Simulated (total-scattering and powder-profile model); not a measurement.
# Ripples and resolution in the pair distribution function of Na₃Hg

Na₃Hg (space group P6₃/mmc, No. 194); a = 6.929 Å and c = 5.443 Å (computed by DFT). G(r) was computed from the structure for X-rays, with the data cut at Q = 12 and 24 Å⁻¹.

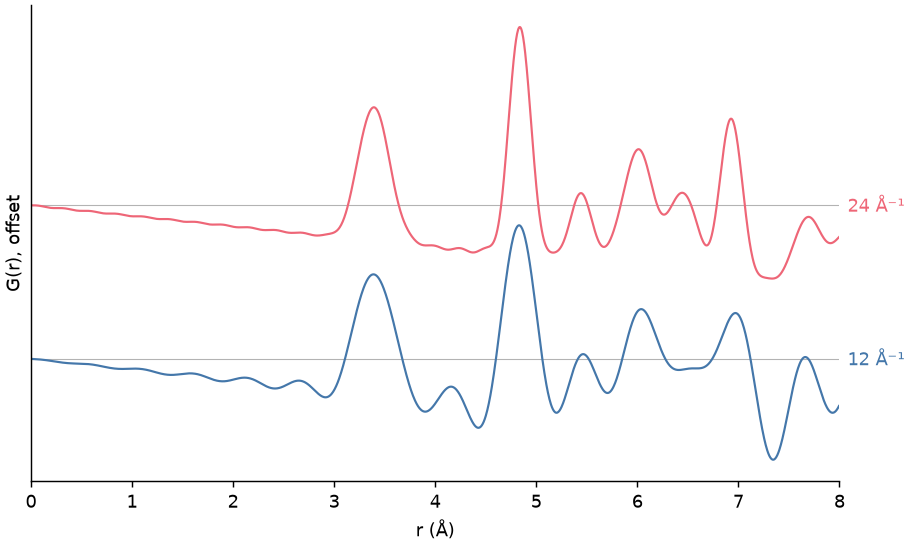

Two distances can be told apart only if they differ by about π/Q_max, which is 0.26 Å at 12 Å⁻¹ and 0.13 Å at 24 Å⁻¹. Thermal motion sets another limit: the pairs at the first distance alone give a peak about 0.35 Å wide, however far the data go. The cut also leaves ripples around every peak, with a period of about 2π/Q_max, 0.52 Å in the lowest curve. They are no distances, though they look like small peaks. Whether Na₃Hg takes this structure at room conditions isn't tested here.
